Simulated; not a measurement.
Run report: CCl$_{3}$NSn, molecular dynamics

- system: CCl$_{3}$NSn, SMILES N#[C][Sn]([Cl])([Cl])[Cl]
- method: UKS PBE-d4/def2-SVP

The geometry comes from this level: PBE0-D4/def2-TZVP. Figures and captions count atoms from 1; the log counts them from 0 in places.

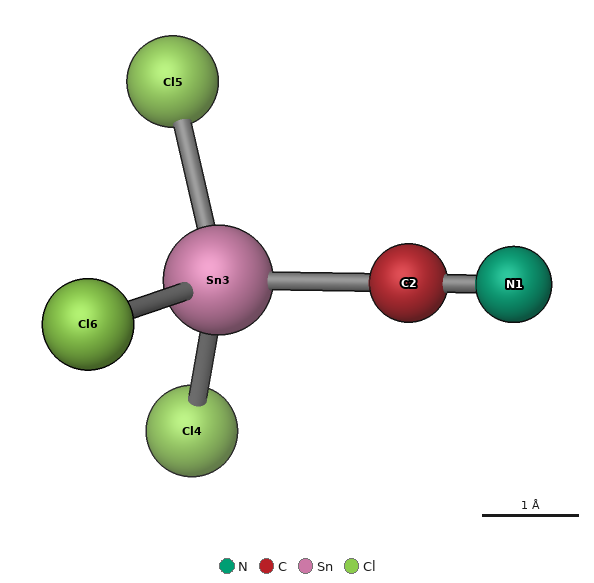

Fig. 1: The structure as given in the input (ball-and-stick view, seen at a tilt; atoms are numbered from 1 in the order of the input). Sticks mark near contacts. Bond lengths as drawn: Cl–Sn 2.28 Å, C–N 1.15 Å and C–Sn 2.09 Å.

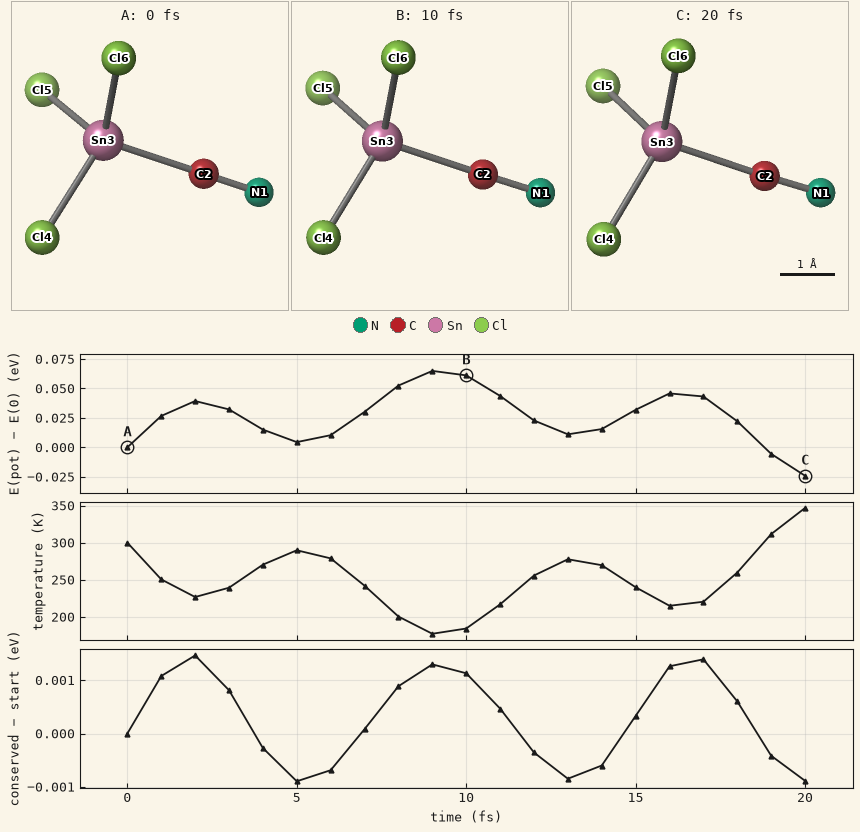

Fig. 2: Frames of the molecular dynamics (ball-and-stick, seen at a tilt) above the curves, on which the letters mark them. The trajectory kept here has 21 frames over 20 fs. The temperature starts at 300 K, ranges from 177 to 347 K and averages 254 K over the second half. The potential energy ends 0.024 eV below its first value. The conserved quantity stays within 0.0024 eV. After an unweighted best fit of the last frame on the first, the root-mean-square displacement is 0.05 Å.

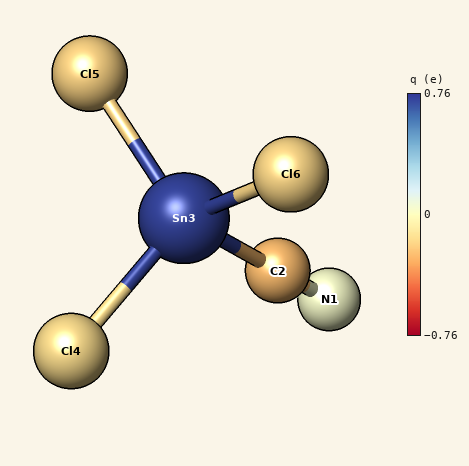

Fig. 3: Mulliken charges, as the colour of each atom (ball-and-stick view, seen at a tilt; atoms are numbered from 1 in the order of the input). By element: N +0.03, C −0.25, Sn +0.72 and Cl −0.18 to −0.15 e.

The input that produced these results follows, with the program's output.

**Input file**
```yaml
crystal:
  periodic: [false, false, false]
  atoms:
    - {symbol: N, position_ang: [1.696216, -1.810949, 1.137922]}
    - {symbol: C, position_ang: [0.980798, -1.048083, 0.656412]}
    - {symbol: Sn, position_ang: [-0.314357, 0.331896, -0.225285]}
    - {symbol: Cl, position_ang: [-2.064542, -0.792319, -1.165394]}
    - {symbol: Cl, position_ang: [0.821839, 1.491548, -1.829984]}
    - {symbol: Cl, position_ang: [-1.077752, 1.763807, 1.380229]}
basis:
  gaussian: {orbitals: def2-SVP}
magnetization: {spin_polarized: true, initial_magnetization: 0}
hamiltonian: {xc: {name: PBE}, dispersion: d4}
md: {timestep: 1 fs, n_steps: 20, ensemble: nvt_nose_hoover, temperature: 300, initial_velocities: maxwell_boltzmann, seed: 236}
```

Launch command:
```bash
dft run in.yaml --threads 4 --pin off --events-out ev --progress --plain --max-ram 10444MiB
```

**Log**
```
Functional definition: PBE
  name "PBE"
  cite "Perdew, Burke & Ernzerhof, Phys. Rev. Lett. 77, 3865 (1996) doi:10.1103/PhysRevLett.77.3865"
  parent pbe
  parameter kappa = 0.804
  parameter beta = 0.06672455060314922
  exchange = pbe_x(kappa = kappa, mu = beta*pi^2/3)
  correlation = pbe_c(beta = beta)
1206 factors; their error is unknown
mean field evaluation 1: about -45891.3212 eV, gradient 3.2e1 eV
mean field evaluation 2: about -45802.2868 eV, gradient 1.1e2 eV
mean field evaluation 4: about -45896.2111 eV, gradient 1.1e1 eV
mean field evaluation 8: about -45896.7718 eV, gradient 4.1e-2 eV
mean field evaluation 16: about -45896.7190 eV, gradient 2.6e-5 eV
mean field -45896.71896626 eV, -1686.6733120964 hartree, gradient 2.6e-5 eV, S^2 0.000000; 0 other end points of the search recorded, 0 dependent functions left out
the calculation of the forces begins
reference -45896.71900092 eV, -1686.6733133705 hartree; 43, 43 occupied and 65, 65 virtual orbitals, 1206 factors
md step     0: t =     0.00 fs  T =   300.0 K  F+E_penalty+E_count = -45896.97786416 eV  E_kin = 0.155112 eV  conserved = -45896.82275216 eV  (30 SCF iters)
these checks for a lower state are left out or cut short: starts, cluster_reference, orbital_swaps, neighbouring_geometries, increment
1206 factors; their error is unknown
mean field -45896.69216524 eV, -1686.6723271773 hartree, gradient 2.5e-5 eV, S^2 0.000000; 0 other end points of the search recorded, 0 dependent functions left out
[... from here on the field's lines of each further geometry are left out, up to the last ...]
md step     1: t =     1.00 fs  T =   250.5 K  F+E_penalty+E_count = -45896.95119462 eV  E_kin = 0.129522 eV  conserved = -45896.82167360 eV  (32 SCF iters)
md step     2: t =     2.00 fs  T =   226.8 K  F+E_penalty+E_count = -45896.93852510 eV  E_kin = 0.117242 eV  conserved = -45896.82128792 eV  (32 SCF iters)
md step     3: t =     3.00 fs  T =   239.3 K  F+E_penalty+E_count = -45896.94564454 eV  E_kin = 0.123719 eV  conserved = -45896.82194012 eV  (32 SCF iters)
md step     4: t =     4.00 fs  T =   270.4 K  F+E_penalty+E_count = -45896.96278725 eV  E_kin = 0.139793 eV  conserved = -45896.82302512 eV  (32 SCF iters)
md step     5: t =     5.00 fs  T =   289.8 K  F+E_penalty+E_count = -45896.97341274 eV  E_kin = 0.149815 eV  conserved = -45896.82364843 eV  (33 SCF iters)
md step     6: t =     6.00 fs  T =   278.8 K  F+E_penalty+E_count = -45896.96752964 eV  E_kin = 0.144163 eV  conserved = -45896.82343990 eV  (34 SCF iters)
md step     7: t =     7.00 fs  T =   242.0 K  F+E_penalty+E_count = -45896.94770267 eV  E_kin = 0.125128 eV  conserved = -45896.82266978 eV  (34 SCF iters)
md step     8: t =     8.00 fs  T =   200.5 K  F+E_penalty+E_count = -45896.92539419 eV  E_kin = 0.103647 eV  conserved = -45896.82186522 eV  (34 SCF iters)
md step     9: t =     9.00 fs  T =   177.2 K  F+E_penalty+E_count = -45896.91294498 eV  E_kin = 0.091635 eV  conserved = -45896.82145500 eV  (33 SCF iters)
md step    10: t =    10.00 fs  T =   184.3 K  F+E_penalty+E_count = -45896.91673954 eV  E_kin = 0.095295 eV  conserved = -45896.82162223 eV  (34 SCF iters)
md step    11: t =    11.00 fs  T =   216.9 K  F+E_penalty+E_count = -45896.93418362 eV  E_kin = 0.112122 eV  conserved = -45896.82228377 eV  (34 SCF iters)
md step    12: t =    12.00 fs  T =   255.7 K  F+E_penalty+E_count = -45896.95504527 eV  E_kin = 0.132218 eV  conserved = -45896.82310809 eV  (34 SCF iters)
md step    13: t =    13.00 fs  T =   277.6 K  F+E_penalty+E_count = -45896.96679902 eV  E_kin = 0.143550 eV  conserved = -45896.82360036 eV  (34 SCF iters)
md step    14: t =    14.00 fs  T =   269.6 K  F+E_penalty+E_count = -45896.96233853 eV  E_kin = 0.139413 eV  conserved = -45896.82335173 eV  (34 SCF iters)
md step    15: t =    15.00 fs  T =   239.9 K  F+E_penalty+E_count = -45896.94596965 eV  E_kin = 0.124047 eV  conserved = -45896.82242211 eV  (32 SCF iters)
md step    16: t =    16.00 fs  T =   214.9 K  F+E_penalty+E_count = -45896.93205846 eV  E_kin = 0.111136 eV  conserved = -45896.82149105 eV  (33 SCF iters)
md step    17: t =    17.00 fs  T =   220.4 K  F+E_penalty+E_count = -45896.93466076 eV  E_kin = 0.113942 eV  conserved = -45896.82136043 eV  (33 SCF iters)
md step    18: t =    18.00 fs  T =   259.8 K  F+E_penalty+E_count = -45896.95573821 eV  E_kin = 0.134318 eV  conserved = -45896.82214978 eV  (33 SCF iters)
md step    19: t =    19.00 fs  T =   311.5 K  F+E_penalty+E_count = -45896.98340485 eV  E_kin = 0.161073 eV  conserved = -45896.82316852 eV  (33 SCF iters)
the calculation of the forces begins
reference -45896.74639331 eV, -1686.6743200221 hartree; 43, 43 occupied and 65, 65 virtual orbitals, 1206 factors
1206 factors; their error is unknown
mean field evaluation 192: about -45896.7464 eV, gradient 2.7e-3 eV
mean field -45896.74635858 eV, -1686.6743187458 hartree, gradient 1.0e-5 eV, S^2 0.000000; 1 other end points of the search recorded, 0 dependent functions left out
the calculation of the forces begins
reference -45896.74639331 eV, -1686.6743200221 hartree; 43, 43 occupied and 65, 65 virtual orbitals, 1206 factors
md step    20: t =    20.00 fs  T =   346.8 K  F+E_penalty+E_count = -45897.00198796 eV  E_kin = 0.179308 eV  conserved = -45896.82363941 eV  (33 SCF iters)
Total energy: -45897.00202269 eV, -1686.6837142286 hartree
Atom 0 at     1.749112    -1.833604     1.136821 Å, force     0.096084    -0.150435     0.098538 eV/Å
Atom 1 at     0.971365    -1.092192     0.668589 Å, force    -0.200803     0.319358    -0.208530 eV/Å
Atom 2 at    -0.348607     0.323419    -0.237144 Å, force     1.456774     0.056817     0.273925 eV/Å
Atom 3 at    -2.059191    -0.835160    -1.144991 Å, force    -1.052218    -0.634545    -0.584642 eV/Å
Atom 4 at     0.872774     1.547274    -1.805234 Å, force     0.000228    -0.030186    -0.114899 eV/Å
Atom 5 at    -1.037050     1.803204     1.371097 Å, force    -0.300066     0.438991     0.535608 eV/Å
Dipole moment:    -0.341692     0.222473    -0.180099 e Å
```

**Trajectory as extended XYZ (Å, eV, eV/Å), 21 frames, from step=0 to step=20**
```
6
Properties=species:S:1:pos:R:3:forces:R:3 step=0 time_fs=0.0 energy=-45896.97786 temperature=300.0
N     1.6962   -1.8109    1.1379    1.6790  -1.7900   1.1337
C     0.9808   -1.0481    0.6564   -1.3973   1.4897  -0.9434
Sn   -0.3144    0.3319   -0.2253    0.2586  -0.2754   0.1785
Cl   -2.0645   -0.7923   -1.1654   -0.6963  -0.4530  -0.3736
Cl    0.8218    1.4915   -1.8300    0.4575   0.4601  -0.6393
Cl   -1.0778    1.7638    1.3802   -0.3015   0.5685   0.6442
6
Properties=species:S:1:pos:R:3:forces:R:3 step=1 time_fs=1.0 energy=-45896.95120 temperature=250.5
N     1.6960   -1.8088    1.1358    2.2696  -2.4080   1.5238
C     0.9820   -1.0525    0.6584   -2.0462   2.1734  -1.3757
Sn   -0.3168    0.3316   -0.2260    0.4188  -0.3116   0.2207
Cl   -2.0615   -0.7927   -1.1628   -0.7731  -0.5002  -0.4162
Cl    0.8235    1.4935   -1.8274    0.4502   0.4494  -0.6311
Cl   -1.0748    1.7641    1.3778   -0.3193   0.5969   0.6786
6
Properties=species:S:1:pos:R:3:forces:R:3 step=2 time_fs=2.0 energy=-45896.93852 temperature=226.8
N     1.6972   -1.8084    1.1347    2.4355  -2.5710   1.6266
C     0.9816   -1.0551    0.6594   -2.2416   2.3715  -1.5013
Sn   -0.3191    0.3312   -0.2268    0.5497  -0.3150   0.2430
Cl   -2.0586   -0.7932   -1.1604   -0.8480  -0.5458  -0.4578
Cl    0.8253    1.4955   -1.8251    0.4403   0.4371  -0.6203
Cl   -1.0719    1.7645    1.3756   -0.3359   0.6232   0.7098
6
Properties=species:S:1:pos:R:3:forces:R:3 step=3 time_fs=3.0 energy=-45896.94564 temperature=239.3
N     1.7002   -1.8097    1.1347    2.1206  -2.2288   1.4107
C     0.9795   -1.0559    0.6591   -1.9257   2.0321  -1.2872
Sn   -0.3214    0.3308   -0.2275    0.6490  -0.2844   0.2445
Cl   -2.0560   -0.7939   -1.1581   -0.9205  -0.5894  -0.4982
Cl    0.8272    1.4977   -1.8228    0.4281   0.4233  -0.6073
Cl   -1.0690    1.7651    1.3735   -0.3514   0.6473   0.7376
6
Properties=species:S:1:pos:R:3:forces:R:3 step=4 time_fs=4.0 energy=-45896.96279 temperature=270.4
N     1.7047   -1.8125    1.1357    1.4144  -1.4843   0.9408
C     0.9757   -1.0550    0.6578   -1.1927   1.2626  -0.8016
Sn   -0.3237    0.3304   -0.2282    0.7200  -0.2245   0.2280
Cl   -2.0536   -0.7947   -1.1559   -0.9897  -0.6304  -0.5368
Cl    0.8292    1.5000   -1.8208    0.4136   0.4080  -0.5920
Cl   -1.0663    1.7658    1.3717   -0.3655   0.6687   0.7616
6
Properties=species:S:1:pos:R:3:forces:R:3 step=5 time_fs=5.0 energy=-45896.97341 temperature=289.8
N     1.7101   -1.8164    1.1374    0.5045  -0.5386   0.3441
C     0.9710   -1.0531    0.6558   -0.2395   0.2741  -0.1775
Sn   -0.3259    0.3299   -0.2289    0.7705  -0.1451   0.1995
Cl   -2.0515   -0.7957   -1.1539   -1.0546  -0.6683  -0.5730
Cl    0.8313    1.5024   -1.8189    0.3969   0.3910  -0.5745
Cl   -1.0637    1.7668    1.3701   -0.3779   0.6868   0.7815
6
Properties=species:S:1:pos:R:3:forces:R:3 step=6 time_fs=6.0 energy=-45896.96753 temperature=278.8
N     1.7158   -1.8206    1.1393   -0.4082   0.3988  -0.2475
C     0.9661   -1.0510    0.6537    0.7209  -0.7108   0.4443
Sn   -0.3281    0.3295   -0.2295    0.8111  -0.0589   0.1669
Cl   -2.0497   -0.7968   -1.1520   -1.1138  -0.7026  -0.6062
Cl    0.8336    1.5049   -1.8172    0.3783   0.3722  -0.5546
Cl   -1.0612    1.7679    1.3687   -0.3883   0.7012   0.7970
6
Properties=species:S:1:pos:R:3:forces:R:3 step=7 time_fs=7.0 energy=-45896.94770 temperature=242.0
N     1.7213   -1.8246    1.1410   -1.1703   1.1717  -0.7352
C     0.9618   -1.0494    0.6520    1.5220  -1.5221   0.9567
Sn   -0.3302    0.3290   -0.2302    0.8530   0.0206   0.1385
Cl   -2.0482   -0.7982   -1.1503   -1.1662  -0.7329  -0.6357
Cl    0.8359    1.5075   -1.8156    0.3578   0.3514  -0.5322
Cl   -1.0588    1.7692    1.3675   -0.3963   0.7112   0.8079
6
Properties=species:S:1:pos:R:3:forces:R:3 step=8 time_fs=8.0 energy=-45896.92539 temperature=200.5
N     1.7260   -1.8277    1.1422   -1.6910   1.6909  -1.0628
C     0.9587   -1.0491    0.6510    2.0620  -2.0589   1.2956
Sn   -0.3322    0.3286   -0.2308    0.9059   0.0819   0.1214
Cl   -2.0469   -0.7997   -1.1488   -1.2108  -0.7587  -0.6608
Cl    0.8384    1.5101   -1.8142    0.3356   0.3284  -0.5072
Cl   -1.0565    1.7707    1.3665   -0.4017   0.7163   0.8138
6
Properties=species:S:1:pos:R:3:forces:R:3 step=9 time_fs=9.0 energy=-45896.91294 temperature=177.2
N     1.7295   -1.8297    1.1427   -1.9280   1.9180  -1.2061
C     0.9573   -1.0504    0.6510    2.2910  -2.2746   1.4316
Sn   -0.3341    0.3281   -0.2314    0.9759   0.1168   0.1205
Cl   -2.0461   -0.8015   -1.1474   -1.2466  -0.7796  -0.6811
Cl    0.8409    1.5129   -1.8129    0.3118   0.3032  -0.4796
Cl   -1.0543    1.7724    1.3657   -0.4042   0.7162   0.8146
6
Properties=species:S:1:pos:R:3:forces:R:3 step=10 time_fs=10.0 energy=-45896.91674 temperature=184.3
N     1.7317   -1.8304    1.1423   -1.8672   1.8436  -1.1591
C     0.9577   -1.0535    0.6523    2.1926  -2.1572   1.3572
Sn   -0.3360    0.3277   -0.2321    1.0648   0.1225   0.1373
Cl   -2.0455   -0.8035   -1.1463   -1.2729  -0.7952  -0.6962
Cl    0.8435    1.5158   -1.8117    0.2866   0.2758  -0.4496
Cl   -1.0522    1.7743    1.3652   -0.4039   0.7106   0.8103
6
Properties=species:S:1:pos:R:3:forces:R:3 step=11 time_fs=11.0 energy=-45896.93418 temperature=216.9
N     1.7326   -1.8298    1.1412   -1.5124   1.4762  -0.9273
C     0.9598   -1.0584    0.6546    1.7733  -1.7183   1.0796
Sn   -0.3378    0.3273   -0.2327    1.1694   0.1011   0.1701
Cl   -2.0454   -0.8057   -1.1453   -1.2895  -0.8053  -0.7059
Cl    0.8462    1.5187   -1.8107    0.2601   0.2465  -0.4175
Cl   -1.0502    1.7764    1.3649   -0.4009   0.6998   0.8010
6
Properties=species:S:1:pos:R:3:forces:R:3 step=12 time_fs=12.0 energy=-45896.95505 temperature=255.7
N     1.7324   -1.8282    1.1394   -0.8891   0.8458  -0.5295
C     0.9634   -1.0647    0.6577    1.0660  -0.9955   0.6227
Sn   -0.3394    0.3268   -0.2333    1.2822   0.0596   0.2141
Cl   -2.0455   -0.8081   -1.1445   -1.2964  -0.8096  -0.7103
Cl    0.8490    1.5218   -1.8097    0.2326   0.2158  -0.3838
Cl   -1.0483    1.7787    1.3648   -0.3953   0.6840   0.7868
6
Properties=species:S:1:pos:R:3:forces:R:3 step=13 time_fs=13.0 energy=-45896.96680 temperature=277.6
N     1.7317   -1.8260    1.1373   -0.0609   0.0194  -0.0080
C     0.9679   -1.0718    0.6614    0.1448  -0.0673   0.0360
Sn   -0.3410    0.3264   -0.2338    1.3932   0.0082   0.2625
Cl   -2.0460   -0.8107   -1.1439   -1.2938  -0.8079  -0.7095
Cl    0.8518    1.5248   -1.8089    0.2043   0.1840  -0.3490
Cl   -1.0466    1.7812    1.3649   -0.3876   0.6637   0.7681
6
Properties=species:S:1:pos:R:3:forces:R:3 step=14 time_fs=14.0 energy=-45896.96234 temperature=269.6
N     1.7309   -1.8237    1.1351    0.8509  -0.8803   0.5598
C     0.9724   -1.0789    0.6651   -0.8569   0.9310  -0.5950
Sn   -0.3425    0.3260   -0.2344    1.4909  -0.0417   0.3078
Cl   -2.0469   -0.8136   -1.1435   -1.2822  -0.8003  -0.7039
Cl    0.8547    1.5280   -1.8082    0.1754   0.1518  -0.3138
Cl   -1.0449    1.7839    1.3652   -0.3782   0.6396   0.7450
6
Properties=species:S:1:pos:R:3:forces:R:3 step=15 time_fs=15.0 energy=-45896.94597 temperature=239.9
N     1.7306   -1.8221    1.1333    1.6642  -1.6744   1.0610
C     0.9763   -1.0853    0.6683   -1.7462   1.8086  -1.1496
Sn   -0.3438    0.3256   -0.2349    1.5652  -0.0793   0.3429
Cl   -2.0481   -0.8167   -1.1433   -1.2621  -0.7867  -0.6937
Cl    0.8576    1.5311   -1.8075    0.1462   0.1197  -0.2786
Cl   -1.0434    1.7867    1.3657   -0.3673   0.6121   0.7180
6
Properties=species:S:1:pos:R:3:forces:R:3 step=16 time_fs=16.0 energy=-45896.93206 temperature=214.9
N     1.7316   -1.8217    1.1323    2.1746  -2.1653   1.3709
C     0.9788   -1.0902    0.6706   -2.3100   2.3591  -1.4975
Sn   -0.3450    0.3252   -0.2354    1.6082  -0.0965   0.3624
Cl   -2.0497   -0.8200   -1.1433   -1.2341  -0.7671  -0.6793
Cl    0.8606    1.5343   -1.8069    0.1167   0.0880  -0.2440
Cl   -1.0419    1.7897    1.3664   -0.3554   0.5818   0.6875
6
Properties=species:S:1:pos:R:3:forces:R:3 step=17 time_fs=17.0 energy=-45896.93466 temperature=220.4
N     1.7340   -1.8227    1.1322    2.2317  -2.2125   1.4008
C     0.9794   -1.0932    0.6717   -2.3937   2.4371  -1.5470
Sn   -0.3461    0.3247   -0.2359    1.6161  -0.0891   0.3637
Cl   -2.0516   -0.8235   -1.1434   -1.1988  -0.7418  -0.6610
Cl    0.8636    1.5375   -1.8064    0.0872   0.0571  -0.2102
Cl   -1.0406    1.7929    1.3673   -0.3426   0.5492   0.6537
6
Properties=species:S:1:pos:R:3:forces:R:3 step=18 time_fs=18.0 energy=-45896.95574 temperature=259.8
N     1.7380   -1.8253    1.1331    1.8130  -1.8011   1.1411
C     0.9781   -1.0943    0.6716   -1.9750   2.0279  -1.2886
Sn   -0.3471    0.3243   -0.2363    1.5897  -0.0573   0.3470
Cl   -2.0538   -0.8272   -1.1438   -1.1564  -0.7110  -0.6390
Cl    0.8667    1.5408   -1.8060    0.0579   0.0271  -0.1774
Cl   -1.0393    1.7962    1.3684   -0.3291   0.5144   0.6169
6
Properties=species:S:1:pos:R:3:forces:R:3 step=19 time_fs=19.0 energy=-45896.98340 temperature=311.5
N     1.7432   -1.8291    1.1347    1.0356  -1.0498   0.6667
C     0.9752   -1.0938    0.6704   -1.1758   1.2552  -0.8002
Sn   -0.3479    0.3239   -0.2368    1.5338  -0.0060   0.3153
Cl   -2.0563   -0.8311   -1.1443   -1.1075  -0.6751  -0.6135
Cl    0.8697    1.5440   -1.8056    0.0289  -0.0019  -0.1457
Cl   -1.0381    1.7996    1.3697   -0.3150   0.4777   0.5774
6
Properties=species:S:1:pos:R:3:forces:R:3 step=20 time_fs=20.0 energy=-45897.00199 temperature=346.8
N     1.7491   -1.8336    1.1368    0.0961  -0.1504   0.0985
C     0.9714   -1.0922    0.6686   -0.2008   0.3194  -0.2085
Sn   -0.3486    0.3234   -0.2371    1.4568   0.0568   0.2739
Cl   -2.0592   -0.8352   -1.1450   -1.0522  -0.6345  -0.5846
Cl    0.8728    1.5473   -1.8052    0.0002  -0.0302  -0.1149
Cl   -1.0371    1.8032    1.3711   -0.3001   0.4390   0.5356
```

**Key numbers**

```tsv
quantity	value
outcome	finished
mean temperature over the second half	254 K
trajectory	20 steps, 20 fs
ensemble	nvt_nose_hoover
temperature in the input	300 K
time step	1 fs
potential energy (last step)	−45897.0020 eV
mean-field energy (last step)	−45896.7464 eV
dispersion energy (last step)	−0.2556 eV
SCF solution under orbital rotations (last step)	stable
largest force (length of the vector) (last step)	1.483 eV/Å
dipole moment (last step)	2.14 D
hardware	4 threads of Arm Neoverse V2, 23 GiB of memory available, shared host
wall time	34 s (CPU time 2.1 min)
peak memory	0.2 GiB
```

**Notes**

So short a trajectory is not equilibrated.
